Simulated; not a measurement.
Molecular dynamics, with input and output: C₃H₄FGe (part 1 of 2)

System: C₃H₄FGe, multiplicity 2, SMILES C#[C][Ge]([CH3])[F].
Method: UKS PBE/6-31G*.

The geometry comes from this level: PBE0-D4/def2-TZVP. Figures and captions count atoms from 1; the log counts them from 0 in places.

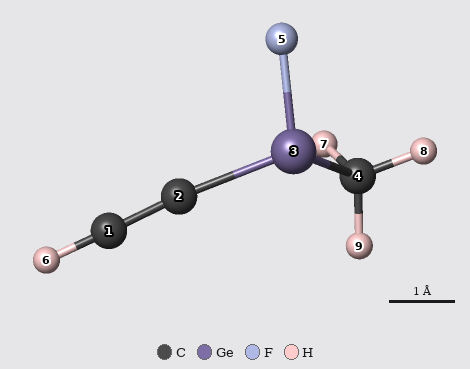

*The structure as given in the input (ball-and-stick view, seen at a tilt; atoms are numbered from 1 in the order of the input). Sticks mark near contacts.*

## Input
```yaml
crystal:
  periodic: [false, false, false]
  atoms:
    - {symbol: C, position_ang: [-0.096084, 2.656790, -0.010097]}
    - {symbol: C, position_ang: [0.262927, 1.509346, -0.128073]}
    - {symbol: Ge, position_ang: [0.990202, -0.245589, -0.147881]}
    - {symbol: C, position_ang: [-0.310802, -1.581360, 0.430562]}
    - {symbol: F, position_ang: [1.338093, -0.589651, -1.826608]}
    - {symbol: H, position_ang: [-0.427612, 3.666577, 0.075789]}
    - {symbol: H, position_ang: [-1.143317, -1.558911, -0.275659]}
    - {symbol: H, position_ang: [0.142382, -2.571171, 0.435045]}
    - {symbol: H, position_ang: [-0.667291, -1.332233, 1.429923]}
basis:
  gaussian: {orbitals: "6-31G*"}
magnetization: {spin_polarized: true, initial_magnetization: 1}
hamiltonian: {xc: {name: PBE}}
md: {timestep: 0.5 fs, n_steps: 30, ensemble: nvt_langevin, temperature: 500, initial_velocities: maxwell_boltzmann, friction: 0.01, seed: 512}
```

Launch command:
```bash
dft run in.yaml --threads 2 --pin off --events-out ev --progress --plain --max-ram 32768MiB --backend cpu
```

## Log
```
Functional definition: PBE
  name "PBE"
  cite "Perdew, Burke & Ernzerhof, Phys. Rev. Lett. 77, 3865 (1996) doi:10.1103/PhysRevLett.77.3865"
  parent pbe
  parameter kappa = 0.804
  parameter beta = 0.06672455060314922
  exchange = pbe_x(kappa = kappa, mu = beta*pi^2/3)
  correlation = pbe_c(beta = beta)
1152 factors; their error is unknown
mean field evaluation 1: about -62374.8527 eV, gradient 5.1e1 eV
mean field evaluation 2: about -62349.7164 eV, gradient 8.5e1 eV
mean field evaluation 4: about -62385.6032 eV, gradient 1.3e1 eV
mean field evaluation 8: about -62386.3790 eV, gradient 2.1e-1 eV
mean field evaluation 16: about -62386.3295 eV, gradient 9.3e-4 eV
mean field -62386.32950504 eV, -2292.6553223373 hartree, gradient 3.0e-5 eV, S^2 0.751620; 0 other end points of the search recorded, 0 dependent functions left out
the calculation of the forces begins
reference -62386.32954104 eV, -2292.6553236601 hartree; 32, 31 occupied and 71, 72 virtual orbitals, 1152 factors
md step     0: t =     0.00 fs  T =   444.4 K  F+E_penalty+E_count = -62386.32950504 eV  E_kin = 0.517040 eV  (34 SCF iters)
these checks for a lower state are left out or cut short: starts, cluster_reference, orbital_swaps, neighbouring_geometries, increment
1152 factors; their error is unknown
mean field -62386.32673092 eV, -2292.6552203904 hartree, gradient 1.2e-5 eV, S^2 0.751637; 0 other end points of the search recorded, 0 dependent functions left out
the calculation of the forces begins
reference -62386.32676695 eV, -2292.6552217142 hartree; 32, 31 occupied and 71, 72 virtual orbitals, 1152 factors
md step     1: t =     0.50 fs  T =   437.2 K  F+E_penalty+E_count = -62386.32673092 eV  E_kin = 0.508556 eV  (36 SCF iters)
[... from here on the SCF iterations and repeated set-up lines of each step are left out, up to the last step ...]
md step     2: t =     1.00 fs  T =   431.8 K  F+E_penalty+E_count = -62386.31499243 eV  E_kin = 0.502275 eV  (36 SCF iters)
md step     3: t =     1.50 fs  T =   408.3 K  F+E_penalty+E_count = -62386.29593545 eV  E_kin = 0.475007 eV  (36 SCF iters)
md step     4: t =     2.00 fs  T =   392.2 K  F+E_penalty+E_count = -62386.27409373 eV  E_kin = 0.456241 eV  (36 SCF iters)
md step     5: t =     2.50 fs  T =   365.7 K  F+E_penalty+E_count = -62386.25618782 eV  E_kin = 0.425419 eV  (37 SCF iters)
md step     6: t =     3.00 fs  T =   363.5 K  F+E_penalty+E_count = -62386.24344072 eV  E_kin = 0.422830 eV  (37 SCF iters)
md step     7: t =     3.50 fs  T =   398.5 K  F+E_penalty+E_count = -62386.23126993 eV  E_kin = 0.463632 eV  (37 SCF iters)
md step     8: t =     4.00 fs  T =   384.7 K  F+E_penalty+E_count = -62386.21709564 eV  E_kin = 0.447512 eV  (37 SCF iters)
md step     9: t =     4.50 fs  T =   423.5 K  F+E_penalty+E_count = -62386.19943185 eV  E_kin = 0.492657 eV  (37 SCF iters)
md step    10: t =     5.00 fs  T =   433.2 K  F+E_penalty+E_count = -62386.17399888 eV  E_kin = 0.504001 eV  (37 SCF iters)
md step    11: t =     5.50 fs  T =   386.1 K  F+E_penalty+E_count = -62386.14136590 eV  E_kin = 0.449216 eV  (36 SCF iters)
md step    12: t =     6.00 fs  T =   371.0 K  F+E_penalty+E_count = -62386.10696435 eV  E_kin = 0.431639 eV  (37 SCF iters)
md step    13: t =     6.50 fs  T =   323.8 K  F+E_penalty+E_count = -62386.07496501 eV  E_kin = 0.376719 eV  (37 SCF iters)
md step    14: t =     7.00 fs  T =   282.3 K  F+E_penalty+E_count = -62386.04909650 eV  E_kin = 0.328399 eV  (37 SCF iters)
md step    15: t =     7.50 fs  T =   275.2 K  F+E_penalty+E_count = -62386.03086501 eV  E_kin = 0.320121 eV  (38 SCF iters)
md step    16: t =     8.00 fs  T =   269.7 K  F+E_penalty+E_count = -62386.02236548 eV  E_kin = 0.313796 eV  (37 SCF iters)
md step    17: t =     8.50 fs  T =   290.4 K  F+E_penalty+E_count = -62386.02397833 eV  E_kin = 0.337793 eV  (37 SCF iters)
md step    18: t =     9.00 fs  T =   288.0 K  F+E_penalty+E_count = -62386.03370901 eV  E_kin = 0.335096 eV  (34 SCF iters)
md step    19: t =     9.50 fs  T =   279.6 K  F+E_penalty+E_count = -62386.04713782 eV  E_kin = 0.325261 eV  (37 SCF iters)
md step    20: t =    10.00 fs  T =   301.0 K  F+E_penalty+E_count = -62386.05833998 eV  E_kin = 0.350184 eV  (37 SCF iters)
md step    21: t =    10.50 fs  T =   325.6 K  F+E_penalty+E_count = -62386.06440722 eV  E_kin = 0.378749 eV  (37 SCF iters)
md step    22: t =    11.00 fs  T =   327.0 K  F+E_penalty+E_count = -62386.06148942 eV  E_kin = 0.380469 eV  (37 SCF iters)
md step    23: t =    11.50 fs  T =   281.2 K  F+E_penalty+E_count = -62386.04842084 eV  E_kin = 0.327182 eV  (37 SCF iters)
md step    24: t =    12.00 fs  T =   267.0 K  F+E_penalty+E_count = -62386.03275478 eV  E_kin = 0.310620 eV  (37 SCF iters)
md step    25: t =    12.50 fs  T =   254.6 K  F+E_penalty+E_count = -62386.02040618 eV  E_kin = 0.296188 eV  (38 SCF iters)
md step    26: t =    13.00 fs  T =   243.7 K  F+E_penalty+E_count = -62386.01463924 eV  E_kin = 0.283505 eV  (38 SCF iters)
md step    27: t =    13.50 fs  T =   257.5 K  F+E_penalty+E_count = -62386.01651529 eV  E_kin = 0.299584 eV  (37 SCF iters)
md step    28: t =    14.00 fs  T =   256.9 K  F+E_penalty+E_count = -62386.02310289 eV  E_kin = 0.298871 eV  (37 SCF iters)
md step    29: t =    14.50 fs  T =   266.0 K  F+E_penalty+E_count = -62386.02976772 eV  E_kin = 0.309394 eV  (37 SCF iters)
these checks for a lower state are left out or cut short: starts, cluster_reference, orbital_swaps, neighbouring_geometries, increment
1152 factors; their error is unknown
mean field -62386.03311003 eV, -2292.6444300217 hartree, gradient 1.6e-5 eV, S^2 0.751595; 0 other end points of the search recorded, 0 dependent functions left out
the calculation of the forces begins
reference -62386.03314635 eV, -2292.6444313561 hartree; 32, 31 occupied and 71, 72 virtual orbitals, 1152 factors
1152 factors; their error is unknown
mean field evaluation 256: about -62353.3100 eV, gradient 8.3e1 eV
mean field -62386.03311003 eV, -2292.6444300217 hartree, gradient 1.6e-5 eV, S^2 0.751595; 1 other end points of the search recorded, 0 dependent functions left out
the calculation of the forces begins
reference -62386.03314635 eV, -2292.6444313561 hartree; 32, 31 occupied and 71, 72 virtual orbitals, 1152 factors
md step    30: t =    15.00 fs  T =   239.8 K  F+E_penalty+E_count = -62386.03311003 eV  E_kin = 0.278927 eV  (35 SCF iters)
```

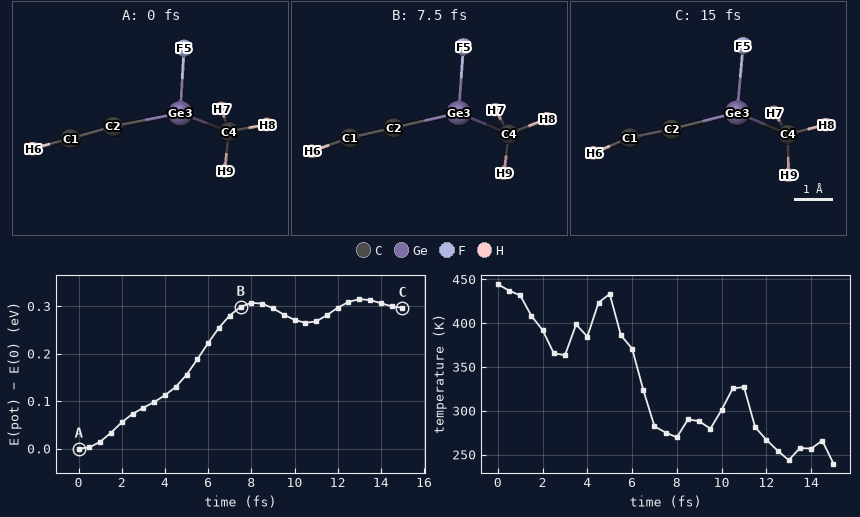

*Frames of the molecular dynamics (ball-and-stick, seen at a tilt) above the curves, on which the letters mark them.*

The trajectory kept here has 31 frames over 15 fs. The temperature starts at 444 K, ranges from 240 to 444 K and averages 276 K over the second half. The potential energy ends 0.296 eV above its first value. After an unweighted best fit of the last frame on the first, the root-mean-square displacement is 0.11 Å.

```
Total energy: -62386.03314635 eV, -2292.6444313561 hartree
Atom 0 at    -0.083302     2.630569     0.021755 Å, force    -0.746848     2.459175     0.583627 eV/Å
Atom 1 at     0.397706     1.529369    -0.005831 Å, force     0.180193    -1.931734    -0.631978 eV/Å
Atom 2 at     0.934646    -0.232565    -0.152405 Å, force     1.581742    -1.472575    -0.076432 eV/Å
Atom 3 at    -0.364178    -1.584285     0.521883 Å, force    -0.999599     0.933046    -0.047002 eV/Å
Atom 4 at     1.398885    -0.621762    -1.868961 Å, force    -0.589194     0.299166     0.943112 eV/Å
Atom 5 at    -0.398542     3.623328     0.260559 Å, force    -0.149196     0.343117    -0.168991 eV/Å
Atom 6 at    -1.217223    -1.369467    -0.174044 Å, force     0.156285    -0.636129     0.457052 eV/Å
Atom 7 at     0.016624    -2.596625     0.440060 Å, force     0.198800    -0.379173    -0.420407 eV/Å
Atom 8 at    -0.712098    -1.457176     1.580999 Å, force     0.367818     0.385108    -0.638983 eV/Å
Dipole moment:    -0.393135     0.073690     0.439345 e Å
```

## Trajectory as extended XYZ (Å, eV, eV/Å), 22 of the 31 frames kept, from step=0 to step=30
```
9
Properties=species:S:1:pos:R:3:forces:R:3 step=0 time_fs=0.0 energy=-62386.32951 temperature=444.4
C    -0.0961    2.6568   -0.0101   -0.4856   1.6245   0.1754
C     0.2629    1.5093   -0.1281    0.5327  -1.8373  -0.1639
Ge    0.9902   -0.2456   -0.1479    0.2187   0.2317   0.4015
C    -0.3108   -1.5814    0.4306   -0.0680  -0.0123   0.0127
F     1.3381   -0.5897   -1.8266    0.1517  -0.1157  -0.5746
H    -0.4276    3.6666    0.0758   -0.1238   0.3585   0.0235
H    -1.1433   -1.5589   -0.2757   -0.2774  -0.0063  -0.2170
H     0.1424   -2.5712    0.4350    0.1598  -0.3279   0.0070
H    -0.6673   -1.3322    1.4299   -0.1081   0.0849   0.3355
9
Properties=species:S:1:pos:R:3:forces:R:3 step=1 time_fs=0.5 energy=-62386.32673 temperature=437.2
C    -0.0943    2.6570   -0.0101   -0.3882   1.3263   0.1580
C     0.2690    1.5085   -0.1242    0.4303  -1.5867  -0.1612
Ge    0.9883   -0.2453   -0.1487    0.2845   0.1676   0.4029
C    -0.3111   -1.5835    0.4370   -0.4384   0.4834  -0.2962
F     1.3405   -0.5903   -1.8287    0.1203  -0.1084  -0.5193
H    -0.4248    3.6640    0.0806   -0.1566   0.4596   0.0265
H    -1.1446   -1.5446   -0.2813   -0.0736  -0.0447  -0.0127
H     0.1427   -2.5600    0.4186    0.2867  -0.7113   0.0777
H    -0.6741   -1.3283    1.4330   -0.0650   0.0141   0.3243
9
Properties=species:S:1:pos:R:3:forces:R:3 step=3 time_fs=1.5 energy=-62386.29594 temperature=408.3
C    -0.0911    2.6572   -0.0093   -0.2038   0.7835   0.1311
C     0.2811    1.5055   -0.1159    0.1749  -0.9398  -0.1476
Ge    0.9845   -0.2445   -0.1499    0.4281   0.0158   0.3728
C    -0.3111   -1.5871    0.4488   -1.1906   1.3955  -0.7191
F     1.3452   -0.5916   -1.8332    0.0562  -0.0882  -0.3877
H    -0.4181    3.6635    0.0922   -0.1686   0.4934   0.0187
H    -1.1491   -1.5185   -0.2924    0.3262  -0.1322   0.3938
H     0.1456   -2.5406    0.3859    0.4991  -1.3626   0.1827
H    -0.6893   -1.3202    1.4425    0.0786  -0.1654   0.1553
9
Properties=species:S:1:pos:R:3:forces:R:3 step=4 time_fs=2.0 energy=-62386.27409 temperature=392.2
C    -0.0895    2.6572   -0.0088   -0.1263   0.5622   0.1265
C     0.2874    1.5038   -0.1117    0.0409  -0.6040  -0.1417
Ge    0.9826   -0.2442   -0.1505    0.4998  -0.0683   0.3583
C    -0.3111   -1.5886    0.4544   -1.4821   1.6865  -0.8787
F     1.3472   -0.5922   -1.8354    0.0265  -0.0785  -0.3270
H    -0.4158    3.6643    0.0991   -0.1555   0.4533   0.0085
H    -1.1523   -1.5064   -0.2964    0.5025  -0.1792   0.5683
H     0.1470   -2.5357    0.3703    0.5317  -1.5141   0.2272
H    -0.6977   -1.3161    1.4473    0.1624  -0.2579   0.0586
9
Properties=species:S:1:pos:R:3:forces:R:3 step=6 time_fs=3.0 energy=-62386.24344 temperature=363.5
C    -0.0873    2.6572   -0.0082    0.0261   0.1482   0.1286
C     0.3000    1.4993   -0.1036   -0.2810   0.2069  -0.1223
Ge    0.9785   -0.2433   -0.1514    0.6609  -0.2671   0.3332
C    -0.3116   -1.5907    0.4646   -1.6598   1.6954  -1.0832
F     1.3515   -0.5934   -1.8392   -0.0315  -0.0600  -0.2108
H    -0.4133    3.6693    0.1121   -0.0823   0.2300  -0.0285
H    -1.1534   -1.4838   -0.3014    0.6920  -0.2667   0.7890
H     0.1516   -2.5394    0.3428    0.3535  -1.2684   0.3407
H    -0.7138   -1.3115    1.4582    0.3222  -0.4184  -0.1467
9
Properties=species:S:1:pos:R:3:forces:R:3 step=7 time_fs=3.5 energy=-62386.23127 temperature=398.5
C    -0.0862    2.6571   -0.0078    0.0766   0.0254   0.1428
C     0.3060    1.4969   -0.0993   -0.4408   0.6012  -0.1163
Ge    0.9762   -0.2429   -0.1517    0.7518  -0.3742   0.3181
C    -0.3124   -1.5911    0.4694   -1.5811   1.4678  -1.1378
F     1.3541   -0.5940   -1.8411   -0.0630  -0.0496  -0.1468
H    -0.4132    3.6734    0.1187   -0.0228   0.0501  -0.0564
H    -1.1512   -1.4717   -0.3024    0.7140  -0.3125   0.8412
H     0.1545   -2.5470    0.3311    0.1629  -0.9232   0.4169
H    -0.7224   -1.3109    1.4644    0.4024  -0.4850  -0.2617
9
Properties=species:S:1:pos:R:3:forces:R:3 step=9 time_fs=4.5 energy=-62386.19943 temperature=423.5
C    -0.0848    2.6570   -0.0066    0.1807  -0.2172   0.1834
C     0.3186    1.4924   -0.0905   -0.7723   1.4081  -0.1091
Ge    0.9713   -0.2419   -0.1523    0.9382  -0.6002   0.2963
C    -0.3157   -1.5904    0.4783   -1.1147   0.7610  -1.2644
F     1.3593   -0.5951   -1.8445   -0.1248  -0.0294  -0.0277
H    -0.4158    3.6818    0.1327    0.1032  -0.3220  -0.1191
H    -1.1421   -1.4485   -0.2968    0.5807  -0.3830   0.7736
H     0.1613   -2.5678    0.3105   -0.2856  -0.0664   0.5964
H    -0.7366   -1.3131    1.4730    0.4945  -0.5509  -0.3294
```

Cost: the run behind this (9 atoms in its input) needed 66 s of wall time on 2 threads of AMD EPYC 7R13. The host was shared, and the program was a development build.
